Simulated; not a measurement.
# C2H4GeS: Born-Oppenheimer dynamics

Aim: follow C2H4GeS for 50 steps with a Langevin thermostat (300 K) and see how far bonds stretch and how energy moves between motion and potential.

Program: an electronic-structure code, Gaussian basis. Level of theory: r2SCAN/6-31G*. These are calculated values, not measurements.

**1. The geometry**

An earlier PBE0-D4/def2-TZVP relaxation fixed the geometry.

SMILES `C1=[CH][GeH2][S]1`, 8 atoms, charge 0, spin multiplicity 1.

Atoms are counted from 1 here; the program's logs count them from 0.

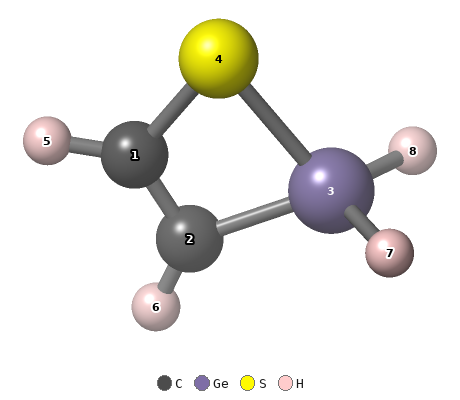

The geometry (carbon dark grey, germanium purple, sulfur yellow, hydrogen pink); atoms are numbered from 1 in the order of the file.

**2. Dynamics**

File in.yaml:

```yaml
crystal:
  periodic: [false, false, false]
  atoms:
    - {symbol: C, position_ang: [-0.680374, 0.934807, -0.577837]}
    - {symbol: C, position_ang: [0.036224, 0.776566, 0.542286]}
    - {symbol: Ge, position_ang: [0.539023, -1.056542, 0.213794]}
    - {symbol: S, position_ang: [-0.723939, -0.519215, -1.593164]}
    - {symbol: H, position_ang: [-1.210055, 1.826333, -0.904463]}
    - {symbol: H, position_ang: [0.203781, 1.520244, 1.309487]}
    - {symbol: H, position_ang: [2.001127, -1.376193, -0.130985]}
    - {symbol: H, position_ang: [-0.073486, -2.163102, 1.085081]}
basis:
  gaussian: {orbitals: "6-31G*"}
hamiltonian: {xc: {name: r2SCAN}}
md: {timestep: 0.5 fs, n_steps: 50, ensemble: nvt_langevin, temperature: 300, initial_velocities: maxwell_boltzmann, friction: 0.01, seed: 99}
```

Started as:

```bash
$ dft run in.yaml --threads 2 --pin off --events-out ev --progress --plain --max-ram 4352MiB
```

What it wrote:

```text
Functional definition: r2SCAN
  name "r2SCAN"
  cite "Furness, Kaplan, Ning, Perdew & Sun, J. Phys. Chem. Lett. 11, 8208 (2020) doi:10.1021/acs.jpclett.0c02405"
  cite "Furness, Kaplan, Ning, Perdew & Sun, J. Phys. Chem. Lett. 11, 9248 (2020) doi:10.1021/acs.jpclett.0c03077"
  parent r2scan
  parameter k0 = 0.174
  parameter k1 = 0.065
  parameter a1 = 4.9479
  exchange = r2scan_x(k0 = k0, k1 = k1, a1 = a1)
  correlation = r2scan_c
1075 factors; their error is unknown
mean field evaluation 1: about -69475.7423 eV, gradient 4.9e1 eV
mean field evaluation 2: about -69464.5040 eV, gradient 7.7e1 eV
mean field evaluation 4: about -69481.1863 eV, gradient 7.6e0 eV
mean field evaluation 8: about -69481.3630 eV, gradient 1.8e-1 eV
mean field evaluation 16: about -69481.3070 eV, gradient 2.4e-4 eV
mean field -69481.30695823 eV, -2553.3909345934 hartree, gradient 6.7e-6 eV, S^2 0.000000; 0 other end points of the search recorded, 0 dependent functions left out
the calculation of the forces begins
reference -69481.30696817 eV, -2553.3909349589 hartree; 32, 32 occupied and 60, 60 virtual orbitals, 1075 factors
md step     0: t =     0.00 fs  T =   262.5 K  F+E_penalty+E_count = -69481.30695823 eV  E_kin = 0.271446 eV  (30 SCF iters)
these checks for a lower state are left out or cut short: starts, cluster_reference, orbital_swaps, neighbouring_geometries, increment
1075 factors; their error is unknown
mean field -69481.30469602 eV, -2553.3908514590 hartree, gradient 2.4e-5 eV, S^2 0.000000; 0 other end points of the search recorded, 0 dependent functions left out
the calculation of the forces begins
reference -69481.30470598 eV, -2553.3908518248 hartree; 32, 32 occupied and 60, 60 virtual orbitals, 1075 factors
md step     1: t =     0.50 fs  T =   263.2 K  F+E_penalty+E_count = -69481.30469602 eV  E_kin = 0.272165 eV  (33 SCF iters)
these checks for a lower state are left out or cut short: starts, cluster_reference, orbital_swaps, neighbouring_geometries, increment
1075 factors; their error is unknown
mean field evaluation 32: about -69481.2925 eV, gradient 2.4e-5 eV
mean field -69481.29254186 eV, -2553.3904048019 hartree, gradient 2.4e-5 eV, S^2 0.000000; 0 other end points of the search recorded, 0 dependent functions left out
the calculation of the forces begins
reference -69481.29255183 eV, -2553.3904051680 hartree; 32, 32 occupied and 60, 60 virtual orbitals, 1075 factors
md step     2: t =     1.00 fs  T =   239.8 K  F+E_penalty+E_count = -69481.29254186 eV  E_kin = 0.247967 eV  (33 SCF iters)
[... from here on, the SCF cycles and remarks between the steps are left out ...]
md step     3: t =     1.50 fs  T =   228.4 K  F+E_penalty+E_count = -69481.27319600 eV  E_kin = 0.236227 eV  (33 SCF iters)
md step     4: t =     2.00 fs  T =   214.3 K  F+E_penalty+E_count = -69481.25140911 eV  E_kin = 0.221651 eV  (33 SCF iters)
md step     5: t =     2.50 fs  T =   190.4 K  F+E_penalty+E_count = -69481.23144737 eV  E_kin = 0.196842 eV  (33 SCF iters)
md step     6: t =     3.00 fs  T =   168.8 K  F+E_penalty+E_count = -69481.21670272 eV  E_kin = 0.174501 eV  (33 SCF iters)
md step     7: t =     3.50 fs  T =   151.6 K  F+E_penalty+E_count = -69481.20884463 eV  E_kin = 0.156791 eV  (33 SCF iters)
md step     8: t =     4.00 fs  T =   157.6 K  F+E_penalty+E_count = -69481.20634714 eV  E_kin = 0.162975 eV  (33 SCF iters)
md step     9: t =     4.50 fs  T =   169.9 K  F+E_penalty+E_count = -69481.20790745 eV  E_kin = 0.175735 eV  (33 SCF iters)
md step    10: t =     5.00 fs  T =   182.2 K  F+E_penalty+E_count = -69481.20934205 eV  E_kin = 0.188452 eV  (33 SCF iters)
md step    11: t =     5.50 fs  T =   195.5 K  F+E_penalty+E_count = -69481.20931146 eV  E_kin = 0.202135 eV  (33 SCF iters)
md step    12: t =     6.00 fs  T =   188.9 K  F+E_penalty+E_count = -69481.20804160 eV  E_kin = 0.195377 eV  (33 SCF iters)
md step    13: t =     6.50 fs  T =   179.2 K  F+E_penalty+E_count = -69481.20425246 eV  E_kin = 0.185342 eV  (33 SCF iters)
md step    14: t =     7.00 fs  T =   168.6 K  F+E_penalty+E_count = -69481.19821516 eV  E_kin = 0.174376 eV  (33 SCF iters)
md step    15: t =     7.50 fs  T =   174.2 K  F+E_penalty+E_count = -69481.19077061 eV  E_kin = 0.180102 eV  (33 SCF iters)
md step    16: t =     8.00 fs  T =   165.4 K  F+E_penalty+E_count = -69481.18336197 eV  E_kin = 0.171075 eV  (33 SCF iters)
md step    17: t =     8.50 fs  T =   170.0 K  F+E_penalty+E_count = -69481.17548080 eV  E_kin = 0.175829 eV  (33 SCF iters)
md step    18: t =     9.00 fs  T =   163.1 K  F+E_penalty+E_count = -69481.16630257 eV  E_kin = 0.168624 eV  (50 SCF iters)
md step    19: t =     9.50 fs  T =   162.4 K  F+E_penalty+E_count = -69481.15638839 eV  E_kin = 0.167942 eV  (33 SCF iters)
md step    20: t =    10.00 fs  T =   155.4 K  F+E_penalty+E_count = -69481.14628027 eV  E_kin = 0.160731 eV  (33 SCF iters)
md step    21: t =    10.50 fs  T =   139.4 K  F+E_penalty+E_count = -69481.13721370 eV  E_kin = 0.144105 eV  (33 SCF iters)
md step    22: t =    11.00 fs  T =   129.8 K  F+E_penalty+E_count = -69481.13076347 eV  E_kin = 0.134275 eV  (33 SCF iters)
md step    23: t =    11.50 fs  T =   138.5 K  F+E_penalty+E_count = -69481.12981356 eV  E_kin = 0.143199 eV  (33 SCF iters)
md step    24: t =    12.00 fs  T =   144.8 K  F+E_penalty+E_count = -69481.13514746 eV  E_kin = 0.149684 eV  (33 SCF iters)
md step    25: t =    12.50 fs  T =   166.1 K  F+E_penalty+E_count = -69481.14512309 eV  E_kin = 0.171712 eV  (33 SCF iters)
md step    26: t =    13.00 fs  T =   196.7 K  F+E_penalty+E_count = -69481.15753986 eV  E_kin = 0.203399 eV  (34 SCF iters)
md step    27: t =    13.50 fs  T =   207.2 K  F+E_penalty+E_count = -69481.17056974 eV  E_kin = 0.214268 eV  (33 SCF iters)
md step    28: t =    14.00 fs  T =   220.1 K  F+E_penalty+E_count = -69481.18236052 eV  E_kin = 0.227597 eV  (33 SCF iters)
md step    29: t =    14.50 fs  T =   233.8 K  F+E_penalty+E_count = -69481.19085686 eV  E_kin = 0.241733 eV  (33 SCF iters)
md step    30: t =    15.00 fs  T =   237.6 K  F+E_penalty+E_count = -69481.19491141 eV  E_kin = 0.245720 eV  (33 SCF iters)
md step    31: t =    15.50 fs  T =   234.2 K  F+E_penalty+E_count = -69481.19434426 eV  E_kin = 0.242214 eV  (33 SCF iters)
md step    32: t =    16.00 fs  T =   220.3 K  F+E_penalty+E_count = -69481.19002009 eV  E_kin = 0.227798 eV  (33 SCF iters)
md step    33: t =    16.50 fs  T =   225.7 K  F+E_penalty+E_count = -69481.18260717 eV  E_kin = 0.233354 eV  (33 SCF iters)
md step    34: t =    17.00 fs  T =   214.9 K  F+E_penalty+E_count = -69481.17254841 eV  E_kin = 0.222210 eV  (33 SCF iters)
md step    35: t =    17.50 fs  T =   223.1 K  F+E_penalty+E_count = -69481.16290247 eV  E_kin = 0.230752 eV  (33 SCF iters)
md step    36: t =    18.00 fs  T =   207.3 K  F+E_penalty+E_count = -69481.15543876 eV  E_kin = 0.214319 eV  (33 SCF iters)
md step    37: t =    18.50 fs  T =   197.0 K  F+E_penalty+E_count = -69481.15070644 eV  E_kin = 0.203705 eV  (34 SCF iters)
md step    38: t =    19.00 fs  T =   202.9 K  F+E_penalty+E_count = -69481.14895294 eV  E_kin = 0.209866 eV  (34 SCF iters)
md step    39: t =    19.50 fs  T =   191.7 K  F+E_penalty+E_count = -69481.15009668 eV  E_kin = 0.198188 eV  (34 SCF iters)
md step    40: t =    20.00 fs  T =   203.6 K  F+E_penalty+E_count = -69481.15406682 eV  E_kin = 0.210561 eV  (33 SCF iters)
md step    41: t =    20.50 fs  T =   209.6 K  F+E_penalty+E_count = -69481.16014966 eV  E_kin = 0.216697 eV  (33 SCF iters)
md step    42: t =    21.00 fs  T =   211.9 K  F+E_penalty+E_count = -69481.16691687 eV  E_kin = 0.219168 eV  (33 SCF iters)
md step    43: t =    21.50 fs  T =   227.2 K  F+E_penalty+E_count = -69481.17353537 eV  E_kin = 0.234936 eV  (33 SCF iters)
md step    44: t =    22.00 fs  T =   243.4 K  F+E_penalty+E_count = -69481.17956616 eV  E_kin = 0.251699 eV  (33 SCF iters)
md step    45: t =    22.50 fs  T =   250.5 K  F+E_penalty+E_count = -69481.18478117 eV  E_kin = 0.259018 eV  (33 SCF iters)
md step    46: t =    23.00 fs  T =   236.0 K  F+E_penalty+E_count = -69481.18796165 eV  E_kin = 0.244081 eV  (33 SCF iters)
md step    47: t =    23.50 fs  T =   225.6 K  F+E_penalty+E_count = -69481.18815304 eV  E_kin = 0.233317 eV  (33 SCF iters)
md step    48: t =    24.00 fs  T =   206.4 K  F+E_penalty+E_count = -69481.18374652 eV  E_kin = 0.213426 eV  (33 SCF iters)
md step    49: t =    24.50 fs  T =   194.5 K  F+E_penalty+E_count = -69481.17381612 eV  E_kin = 0.201134 eV  (51 SCF iters)
these checks for a lower state are left out or cut short: starts, cluster_reference, orbital_swaps, neighbouring_geometries, increment
1075 factors; their error is unknown
mean field evaluation 416: about -69481.2116 eV, gradient 1.4e-3 eV
mean field -69481.15833151 eV, -2553.3854726625 hartree, gradient 2.4e-5 eV, S^2 0.000000; 0 other end points of the search recorded, 0 dependent functions left out
the calculation of the forces begins
reference -69481.15834158 eV, -2553.3854730325 hartree; 32, 32 occupied and 60, 60 virtual orbitals, 1075 factors
1075 factors; their error is unknown
mean field -69481.15833151 eV, -2553.3854726625 hartree, gradient 2.4e-5 eV, S^2 0.000000; 1 other end points of the search recorded, 0 dependent functions left out
the calculation of the forces begins
reference -69481.15834158 eV, -2553.3854730325 hartree; 32, 32 occupied and 60, 60 virtual orbitals, 1075 factors
md step    50: t =    25.00 fs  T =   203.0 K  F+E_penalty+E_count = -69481.15833151 eV  E_kin = 0.209951 eV  (51 SCF iters)
Total energy: -69481.15834158 eV, -2553.3854730325 hartree
Atom 0 at    -0.671536     0.924189    -0.568791 Å, force    -0.300517     0.298349    -0.086239 eV/Å
Atom 1 at    -0.098927     0.660544     0.630526 Å, force    -0.257965     0.248728    -0.600115 eV/Å
Atom 2 at     0.570577    -1.050662     0.190131 Å, force    -1.139248    -0.836206    -0.112423 eV/Å
Atom 3 at    -0.746175    -0.486612    -1.662102 Å, force     0.362970    -0.117939     0.386517 eV/Å
Atom 4 at    -1.069180     1.881109    -0.951177 Å, force     0.088909    -0.306391     0.301680 eV/Å
Atom 5 at     0.081518     1.357548     1.415110 Å, force     0.077608     0.590910     0.543431 eV/Å
Atom 6 at     1.965836    -0.966574    -0.336808 Å, force     0.834466    -0.285128    -0.092659 eV/Å
Atom 7 at     0.133159    -2.345235     0.978024 Å, force     0.333777     0.407676    -0.340193 eV/Å
Dipole moment:     0.253932     0.053888     0.365115 e Å
```

Wall time 5 min (2 threads of Intel Xeon Platinum 8259CL at 2.50GHz, shared host).

**3. Frames and traces**

One row in 4; energies are counted from the first frame:

| time (fs) | T (K) | potential (meV) | Ge3–H8 (Å) |
| --- | --- | --- | --- |
| 0.0 | 262 | 0.0 | 1.536 |
| 2.0 | 214 | 55.5 | 1.510 |
| 4.0 | 158 | 100.6 | 1.502 |
| 6.0 | 189 | 98.9 | 1.527 |
| 8.0 | 165 | 123.6 | 1.571 |
| 10.0 | 155 | 160.7 | 1.604 |
| 12.0 | 145 | 171.8 | 1.602 |
| 14.0 | 220 | 124.6 | 1.572 |
| 16.0 | 220 | 116.9 | 1.527 |
| 18.0 | 207 | 151.5 | 1.496 |
| 20.0 | 204 | 152.9 | 1.498 |
| 22.0 | 243 | 127.4 | 1.532 |
| 24.0 | 206 | 123.2 | 1.566 |

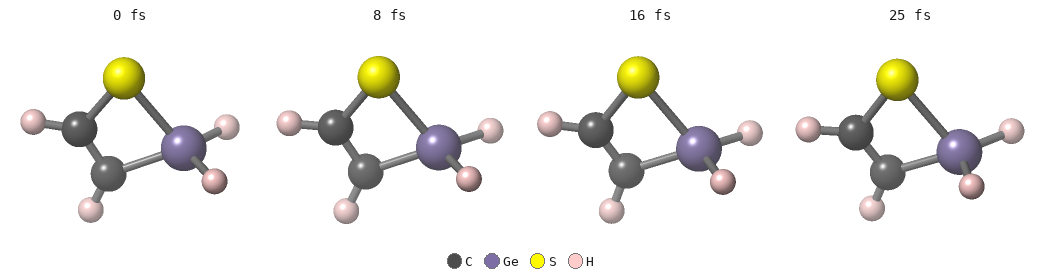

Four frames; sticks are those of the first frame.

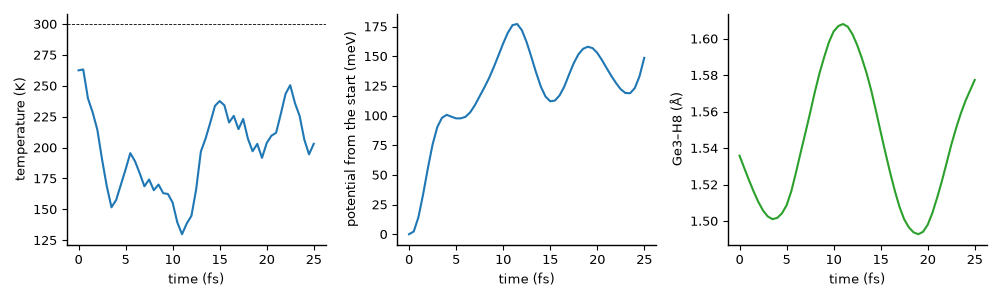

Temperature (the set value dashed), potential energy and the bond that swings most.

Positions (Å) and forces (eV/Å) at 25.0 fs:

```xyz
8

C    -0.672    0.924   -0.569   -0.301    0.298   -0.086
C    -0.099    0.661    0.631   -0.258    0.249   -0.600
Ge    0.571   -1.051    0.190   -1.139   -0.836   -0.112
S    -0.746   -0.487   -1.662    0.363   -0.118    0.387
H    -1.069    1.881   -0.951    0.089   -0.306    0.302
H     0.082    1.358    1.415    0.078    0.591    0.543
H     1.966   -0.967   -0.337    0.834   -0.285   -0.093
H     0.133   -2.345    0.978    0.334    0.408   -0.340
```

**4. Summary of results**

```
                         quantity                          value
                           length             50 steps of 0.5 fs
temperature, first and last frame                     262, 203 K
         temperature, second half  mean 215 K, from 166 to 250 K
           swing of the potential                        177 meV
                  range of Ge3–H8               1.493 to 1.608 Å
```

From 262 K at the start the temperature swings between 130 and 263 K: with 8 atoms there is no steady value. The first value differs from the one set because the log counts other degrees of freedom than the draw of velocities did. Ge3–H8 swings most, by 0.12 Å; no bond breaks. A run of 25 fs gives no averages.
